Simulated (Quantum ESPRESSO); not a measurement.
**Band-structure run, with input and output: Se (part 1 of 2)**

Se (3 atoms in the cell), computed with Kohn-Sham DFT of a periodic cell, PBE, spin-orbit coupling, PseudoDojo 0.4 FR PBE standard, no spin polarisation (Quantum ESPRESSO 7.5).

The structure derives from an entry of the Crystallography Open Database.

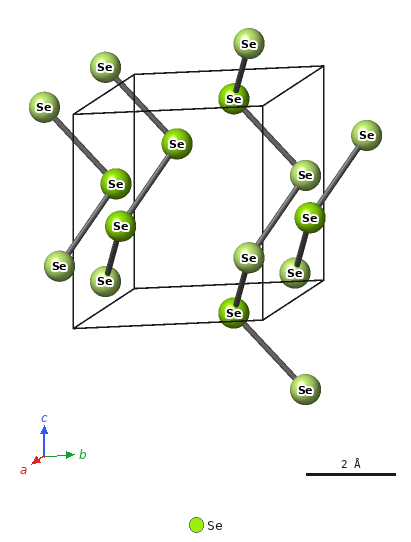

The structure (ball-and-stick view of the cell of the calculation, seen slightly off an axis; neighbours outside the cell are drawn fainter). Near neighbours in the crystal (not all of them lie inside the picture): Se has 2 Se at 2.37 Å.

## Summary

- outcome: converged
- space group (tolerance 0.01 Å): P3₁21 (152)
- electrons treated: 48
- free energy: −9895.1536 eV
- Fermi energy: 7.987 eV
- gap on the k-point mesh: 1.17 eV
- gap on the band path: 0.99 eV
- pressure: 2.94 GPa
- largest force (length of the vector): 0.442 eV/Å
- hardware: 1 thread of Intel Xeon (Granite Rapids), 16 GiB of memory available, shared host
- wall time: 11 min
- peak memory: 1 GiB

## Input file
```
&CONTROL
  calculation = 'scf'
  prefix = 'pwscf'
  outdir = './tmp'
  pseudo_dir = './pseudo'
  tprnfor = .true.
  tstress = .true.
  disk_io = 'low'
/
&SYSTEM
  ibrav = 0
  nat = 3
  ntyp = 1
  ecutwfc = 86
  nbnd = 66
  occupations = 'smearing'
  smearing = 'fd'
  degauss = 0.00367493
  noncolin = .true.
  lspinorb = .true.
/
&ELECTRONS
  conv_thr = 6d-10
  electron_maxstep = 120
  mixing_beta = 0.5
/
ATOMIC_SPECIES
Se    78.9710 Se.upf
CELL_PARAMETERS angstrom
   4.3662000000    0.0000000000    0.0000000000
  -2.1831000000    3.7812401180    0.0000000000
   0.0000000000    0.0000000000    4.9536000000
ATOMIC_POSITIONS angstrom
Se     1.6910292600    2.9289485954    0.0000000000
Se    -0.4920707400    0.8522915226    3.3024000002
Se     0.9841414800    0.0000000000    1.6511999998
K_POINTS automatic
6 6 5 0 0 0
```

## File bands.in
```
&CONTROL
  calculation = 'bands'
  prefix = 'pwscf'
  outdir = './tmp'
  pseudo_dir = './pseudo'
  disk_io = 'low'
  verbosity = 'high'
/
&SYSTEM
  ibrav = 0
  nat = 3
  ntyp = 1
  ecutwfc = 86
  nbnd = 66
  occupations = 'smearing'
  smearing = 'fd'
  degauss = 0.00367493
  noncolin = .true.
  lspinorb = .true.
/
&ELECTRONS
  conv_thr = 1d-08
  electron_maxstep = 120
  mixing_beta = 0.5
  diago_full_acc = .true.
/
ATOMIC_SPECIES
Se    78.9710 Se.upf
CELL_PARAMETERS angstrom
   4.3662000000    0.0000000000    0.0000000000
  -2.1831000000    3.7812401180    0.0000000000
   0.0000000000    0.0000000000    4.9536000000
ATOMIC_POSITIONS angstrom
Se     1.6910292600    2.9289485954    0.0000000000
Se    -0.4920707400    0.8522915226    3.3024000002
Se     0.9841414800    0.0000000000    1.6511999998
K_POINTS crystal
60
 0.0000000000  0.0000000000  0.0000000000 1
 0.0714285714  0.0000000000  0.0000000000 1
 0.1428571429  0.0000000000  0.0000000000 1
 0.2142857143  0.0000000000  0.0000000000 1
 0.2857142857  0.0000000000  0.0000000000 1
 0.3571428571  0.0000000000  0.0000000000 1
 0.4285714286  0.0000000000  0.0000000000 1
 0.5000000000  0.0000000000  0.0000000000 1
 0.4583333333  0.0833333333  0.0000000000 1
 0.4166666667  0.1666666667  0.0000000000 1
 0.3750000000  0.2500000000  0.0000000000 1
 0.3333333333  0.3333333333  0.0000000000 1
 0.2916666667  0.2916666667  0.0000000000 1
 0.2500000000  0.2500000000  0.0000000000 1
 0.2083333333  0.2083333333  0.0000000000 1
 0.1666666667  0.1666666667  0.0000000000 1
 0.1250000000  0.1250000000  0.0000000000 1
 0.0833333333  0.0833333333  0.0000000000 1
 0.0416666667  0.0416666667  0.0000000000 1
 0.0000000000  0.0000000000  0.0000000000 1
 0.0000000000  0.0000000000  0.1000000000 1
 0.0000000000  0.0000000000  0.2000000000 1
 0.0000000000  0.0000000000  0.3000000000 1
 0.0000000000  0.0000000000  0.4000000000 1
 0.0000000000  0.0000000000  0.5000000000 1
 0.0714285714  0.0000000000  0.5000000000 1
 0.1428571429  0.0000000000  0.5000000000 1
 0.2142857143  0.0000000000  0.5000000000 1
 0.2857142857  0.0000000000  0.5000000000 1
 0.3571428571  0.0000000000  0.5000000000 1
 0.4285714286  0.0000000000  0.5000000000 1
 0.5000000000  0.0000000000  0.5000000000 1
 0.4583333333  0.0833333333  0.5000000000 1
 0.4166666667  0.1666666667  0.5000000000 1
 0.3750000000  0.2500000000  0.5000000000 1
 0.3333333333  0.3333333333  0.5000000000 1
 0.3000000000  0.3000000000  0.5000000000 1
 0.2666666667  0.2666666667  0.5000000000 1
 0.2333333333  0.2333333333  0.5000000000 1
 0.2000000000  0.2000000000  0.5000000000 1
 0.1666666667  0.1666666667  0.5000000000 1
 0.1333333333  0.1333333333  0.5000000000 1
 0.1000000000  0.1000000000  0.5000000000 1
 0.0666666667  0.0666666667  0.5000000000 1
 0.0333333333  0.0333333333  0.5000000000 1
 0.0000000000  0.0000000000  0.5000000000 1
 0.5000000000  0.0000000000  0.5000000000 1
 0.5000000000  0.0000000000  0.4166666667 1
 0.5000000000  0.0000000000  0.3333333333 1
 0.5000000000  0.0000000000  0.2500000000 1
 0.5000000000  0.0000000000  0.1666666667 1
 0.5000000000  0.0000000000  0.0833333333 1
 0.5000000000  0.0000000000  0.0000000000 1
 0.3333333333  0.3333333333  0.0000000000 1
 0.3333333333  0.3333333333  0.0833333333 1
 0.3333333333  0.3333333333  0.1666666667 1
 0.3333333333  0.3333333333  0.2500000000 1
 0.3333333333  0.3333333333  0.3333333333 1
 0.3333333333  0.3333333333  0.4166666667 1
 0.3333333333  0.3333333333  0.5000000000 1
```

Launch command:
```bash
OMP_NUM_THREADS=1 pw.x -in pw.in > pw.out
OMP_NUM_THREADS=1 pw.x -in bands.in > bands.out
```

## What the program printed
```
This program is part of the open-source Quantum ESPRESSO suite
     for quantum simulation of materials; please cite
         "P. Giannozzi et al., J. Phys.:Condens. Matter 21 395502 (2009);
         "P. Giannozzi et al., J. Phys.:Condens. Matter 29 465901 (2017);
         "P. Giannozzi et al., J. Chem. Phys. 152 154105 (2020);
          URL
     in publications or presentations arising from this work. More details at

     Message from routine setup:
     using ibrav=0 with symmetry is DISCOURAGED, use correct ibrav instead

     G-vector sticks info
     --------------------
     sticks:   dense  smooth     PW     G-vecs:    dense   smooth      PW
     Sum        1627    1627    451                59401    59401    8843

     Using Slab Decomposition

     bravais-lattice index     =            0
     lattice parameter (alat)  =       8.2509  a.u.
     unit-cell volume          =     551.8937 (a.u.)^3
     number of atoms/cell      =            3
     number of atomic types    =            1
     number of electrons       =        48.00
     number of Kohn-Sham states=           66
     kinetic-energy cutoff     =      86.0000  Ry
     charge density cutoff     =     344.0000  Ry
     scf convergence threshold =      6.0E-10
     mixing beta               =       0.5000
     number of iterations used =            8  plain     mixing
     Exchange-correlation= PBE
                           (   1   4   3   4   0   0   0)
     Non magnetic calculation with spin-orbit

     celldm(1)=   8.250922  celldm(2)=   0.000000  celldm(3)=   0.000000
     celldm(4)=   0.000000  celldm(5)=   0.000000  celldm(6)=   0.000000

     crystal axes: (cart. coord. in units of alat)
               a(1) = (   1.000000   0.000000   0.000000 )
               a(2) = (  -0.500000   0.866025   0.000000 )
               a(3) = (   0.000000   0.000000   1.134533 )

     reciprocal axes: (cart. coord. in units 2 pi/alat)
               b(1) = (  1.000000  0.577350 -0.000000 )
               b(2) = (  0.000000  1.154701  0.000000 )
               b(3) = (  0.000000 -0.000000  0.881420 )

     PseudoPot. # 1 for Se read from file:
     Se.upf
     Pseudo is Norm-conserving + core correction, Zval = 16.0
     Generated using ONCVPSP code by D. R. Hamann
     Using radial grid of 1214 points, 10 beta functions with:
                l(1) =   0
                l(2) =   0
                l(3) =   1
                l(4) =   1
                l(5) =   1
                l(6) =   1
                l(7) =   2
                l(8) =   2
                l(9) =   2
               l(10) =   2

     atomic species   valence    mass     pseudopotential
     Se               16.00    78.97100     Se( 1.00)

      6 Sym. Ops. (no inversion) found ( 4 have fractional translation)

   Cartesian axes

     site n.     atom                  positions (alat units)
         1        Se     tau(   1) = (   0.3873000   0.6708233   0.0000000  )
         2        Se     tau(   2) = (  -0.1127000   0.1952021   0.7563556  )
         3        Se     tau(   3) = (   0.2254000   0.0000000   0.3781778  )

     number of k points=    27  Fermi-Dirac smearing, width (Ry)=  0.0037
                       cart. coord. in units 2pi/alat
        k(    1) = (   0.0000000   0.0000000   0.0000000), wk =   0.0055556
        k(    2) = (   0.0000000   0.0000000   0.1762839), wk =   0.0111111
        k(    3) = (   0.0000000   0.0000000   0.3525678), wk =   0.0111111
        k(    4) = (   0.0000000   0.1924501   0.0000000), wk =   0.0333333
        k(    5) = (   0.0000000   0.1924501   0.1762839), wk =   0.0333333
        k(    6) = (   0.0000000   0.1924501   0.3525678), wk =   0.0333333
        k(    7) = (   0.0000000   0.3849002   0.0000000), wk =   0.0333333
        k(    8) = (   0.0000000   0.3849002   0.1762839), wk =   0.0333333
        k(    9) = (   0.0000000   0.3849002   0.3525678), wk =   0.0333333
        k(   10) = (   0.0000000  -0.5773503   0.0000000), wk =   0.0166667
        k(   11) = (   0.0000000  -0.5773503   0.1762839), wk =   0.0333333
        k(   12) = (   0.0000000  -0.5773503   0.3525678), wk =   0.0333333
        k(   13) = (   0.1666667   0.2886751   0.0000000), wk =   0.0333333
        k(   14) = (   0.1666667   0.2886751   0.1762839), wk =   0.0666667
        k(   15) = (   0.1666667   0.2886751   0.3525678), wk =   0.0666667
        k(   16) = (   0.1666667   0.4811252   0.0000000), wk =   0.0666667
        k(   17) = (   0.1666667   0.4811252   0.1762839), wk =   0.0666667
        k(   18) = (   0.1666667   0.4811252   0.3525678), wk =   0.0666667
        k(   19) = (   0.3333333   0.5773503   0.0000000), wk =   0.0111111
        k(   20) = (   0.3333333   0.5773503   0.1762839), wk =   0.0222222
        k(   21) = (   0.3333333   0.5773503   0.3525678), wk =   0.0222222
        k(   22) = (   0.0000000   0.1924501  -0.1762839), wk =   0.0333333
        k(   23) = (   0.0000000   0.1924501  -0.3525678), wk =   0.0333333
        k(   24) = (   0.0000000   0.3849002  -0.1762839), wk =   0.0333333
        k(   25) = (   0.0000000   0.3849002  -0.3525678), wk =   0.0333333
        k(   26) = (  -0.1666667   0.4811252  -0.1762839), wk =   0.0666667
        k(   27) = (  -0.1666667   0.4811252  -0.3525678), wk =   0.0666667

     Dense  grid:    59401 G-vectors     FFT dimensions: (  50,  50,  60)

     Initial potential from superposition of free atoms

     starting charge      47.9998, renormalised to      48.0000
     Starting wfcs are   54 randomized atomic wfcs +   12 random wfcs

     Self-consistent Calculation

     iteration #  1     ecut=    86.00 Ry     beta= 0.50
     Davidson diagonalization with overlap
     ethr =  1.00E-02,  avg # of iterations =  6.6

     Threshold (ethr) on eigenvalues was too large:
     Diagonalizing with lowered threshold

     Davidson diagonalization with overlap
     ethr =  6.37E-05,  avg # of iterations =  7.2

     total energy              =    -727.27905130 Ry
     estimated scf accuracy    <       0.03014271 Ry

     iteration #  2     ecut=    86.00 Ry     beta= 0.50
     Davidson diagonalization with overlap
     ethr =  6.28E-05,  avg # of iterations =  1.0

     total energy              =    -727.28005816 Ry
     estimated scf accuracy    <       0.00485882 Ry

     iteration #  3     ecut=    86.00 Ry     beta= 0.50
     Davidson diagonalization with overlap
     ethr =  1.01E-05,  avg # of iterations =  2.1

     total energy              =    -727.28034131 Ry
     estimated scf accuracy    <       0.00025330 Ry

     iteration #  4     ecut=    86.00 Ry     beta= 0.50
     Davidson diagonalization with overlap
     ethr =  5.28E-07,  avg # of iterations =  4.3

     total energy              =    -727.28037450 Ry
     estimated scf accuracy    <       0.00001500 Ry

     iteration #  5     ecut=    86.00 Ry     beta= 0.50
     Davidson diagonalization with overlap
     ethr =  3.12E-08,  avg # of iterations =  3.6

     total energy              =    -727.28037737 Ry
     estimated scf accuracy    <       0.00000033 Ry

     iteration #  6     ecut=    86.00 Ry     beta= 0.50
     Davidson diagonalization with overlap
     ethr =  6.83E-10,  avg # of iterations =  4.1

     total energy              =    -727.28037753 Ry
     estimated scf accuracy    <       0.00000002 Ry

     iteration #  7     ecut=    86.00 Ry     beta= 0.50
     Davidson diagonalization with overlap
     ethr =  5.10E-11,  avg # of iterations =  2.1

     total energy              =    -727.28037753 Ry
     estimated scf accuracy    <          1.2E-09 Ry

     iteration #  8     ecut=    86.00 Ry     beta= 0.50
     Davidson diagonalization with overlap
     ethr =  2.55E-12,  avg # of iterations =  2.4

     End of self-consistent calculation

          k = 0.0000 0.0000 0.0000 (  7383 PWs)   bands (ev):

   -41.4067 -41.4067 -41.3985 -41.3985 -41.3780 -41.3780 -41.1404 -41.1404
   -41.1331 -41.1331 -41.1319 -41.1319 -40.5599 -40.5599 -40.5490 -40.5490
   -40.5106 -40.5106 -40.3322 -40.3322 -40.3246 -40.3246 -40.3110 -40.3110
   -40.2221 -40.2221 -40.2075 -40.2075 -40.2062 -40.2062  -8.4547  -8.4547
    -4.3376  -4.3376  -4.3365  -4.3365   3.4930   3.4930   3.5147   3.5147
     3.7061   3.7061   5.3404   5.3404   5.3620   5.3620   6.9782   6.9782
     9.1871   9.1871   9.3201   9.3201   9.5676   9.5676  13.5705  13.5705
    13.8978  13.8978  13.8987  13.8987  15.8070  15.8070  16.0925  16.0925
    16.1555  16.1556

          k = 0.0000 0.0000 0.1763 (  7414 PWs)   bands (ev):

   -41.4106 -41.4051 -41.4007 -41.3912 -41.3813 -41.3773 -41.1406 -41.1395
   -41.1358 -41.1340 -41.1307 -41.1301 -40.5668 -40.5594 -40.5495 -40.5370
   -40.5158 -40.5107 -40.3340 -40.3291 -40.3288 -40.3194 -40.3146 -40.3097
   -40.2219 -40.2202 -40.2112 -40.2092 -40.2048 -40.2042  -8.2660  -8.2643
    -5.6514  -5.6476  -3.0793  -3.0755   3.0144   3.1064   3.6987   3.7334
     3.8100   3.8848   5.3569   5.4359   5.6550   5.7352   6.6916   6.6966
     8.8820   8.9553   8.9823   9.0666   9.2194   9.2370  14.2620  14.2916
    14.3899  14.3919  14.4519  14.4523  14.7516  14.7522  15.7042  15.7072
    16.2083  16.2365

          k = 0.0000 0.0000 0.3526 (  7420 PWs)   bands (ev):

   -41.4117 -41.4098 -41.3937 -41.3868 -41.3845 -41.3796 -41.1398 -41.1382
   -41.1381 -41.1362 -41.1293 -41.1291 -40.5691 -40.5664 -40.5373 -40.5254
   -40.5253 -40.5160 -40.3341 -40.3324 -40.3243 -40.3193 -40.3145 -40.3109
   -40.2194 -40.2168 -40.2155 -40.2129 -40.2034 -40.2032  -7.7082  -7.7050
    -6.8145  -6.8103  -2.2192  -2.2151   2.5722   2.6129   3.9255   3.9287
     3.9854   4.0104   5.6044   5.7038   6.0846   6.1274   6.1578   6.2044
     8.5337   8.5970   8.6553   8.7078   8.7536   8.8057  13.7480  13.7522
    14.4618  14.4729  15.0245  15.0369  15.8766  15.9062  16.0405  16.0462
    16.2521  16.2547

          k = 0.0000 0.1925 0.0000 (  7443 PWs)   bands (ev):

   -41.4067 -41.4066 -41.3985 -41.3985 -41.3780 -41.3779 -41.1405 -41.1405
   -41.1330 -41.1330 -41.1319 -41.1318 -40.5599 -40.5599 -40.5490 -40.5490
   -40.5106 -40.5105 -40.3321 -40.3321 -40.3245 -40.3245 -40.3111 -40.3111
   -40.2224 -40.2223 -40.2074 -40.2074 -40.2061 -40.2060  -8.3497  -8.3495
    -4.4358  -4.4333  -4.3276  -4.3262   2.8154   2.8894   3.1833   3.2790
     3.7489   3.8870   5.3567   5.4083   5.7325   5.7370   6.7714   6.7899
     9.1491   9.2047   9.2494   9.3057   9.7975   9.8303  13.4959  13.5126
    13.6937  13.7228  14.7485  14.7730  15.8011  15.8131  16.0841  16.0922
    16.5788  16.6032

          k = 0.0000 0.1925 0.1763 (  7428 PWs)   bands (ev):

   -41.4106 -41.4051 -41.4006 -41.3912 -41.3813 -41.3773 -41.1406 -41.1396
   -41.1357 -41.1340 -41.1307 -41.1301 -40.5668 -40.5594 -40.5495 -40.5371
   -40.5158 -40.5107 -40.3339 -40.3291 -40.3288 -40.3194 -40.3146 -40.3097
   -40.2221 -40.2203 -40.2112 -40.2091 -40.2047 -40.2040  -8.1636  -8.1617
    -5.6273  -5.6233  -3.2200  -3.2154   2.7359   2.8280   2.9774   3.0729
     3.9237   4.0375   5.4574   5.4844   5.9059   6.0522   6.5872   6.6639
     8.9525   9.0040   9.0470   9.1091   9.6227   9.6423  13.3898  13.3991
    14.4107  14.4280  14.6612  14.6897  15.5672  15.5791  16.5055  16.5237
    17.2899  17.3251

          k = 0.0000 0.1925 0.3526 (  7416 PWs)   bands (ev):

   -41.4117 -41.4098 -41.3936 -41.3868 -41.3845 -41.3796 -41.1398 -41.1382
   -41.1381 -41.1362 -41.1293 -41.1291 -40.5691 -40.5664 -40.5373 -40.5254
   -40.5253 -40.5160 -40.3340 -40.3324 -40.3243 -40.3193 -40.3146 -40.3110
   -40.2196 -40.2169 -40.2156 -40.2129 -40.2032 -40.2030  -7.6157  -7.6121
    -6.7464  -6.7419  -2.4661  -2.4618   2.3380   2.3822   3.3667   3.4426
     3.8557   3.9218   5.7748   5.8605   5.9711   6.0023   6.2699   6.3104
     8.7695   8.8653   8.9027   9.0250   9.4131   9.4259  13.6642  13.6803
    14.3504  14.3750  14.9783  14.9895  15.8729  15.8988  16.3721  16.4084
    17.6173  17.6215

          k = 0.0000 0.3849 0.0000 (  7433 PWs)   bands (ev):
```
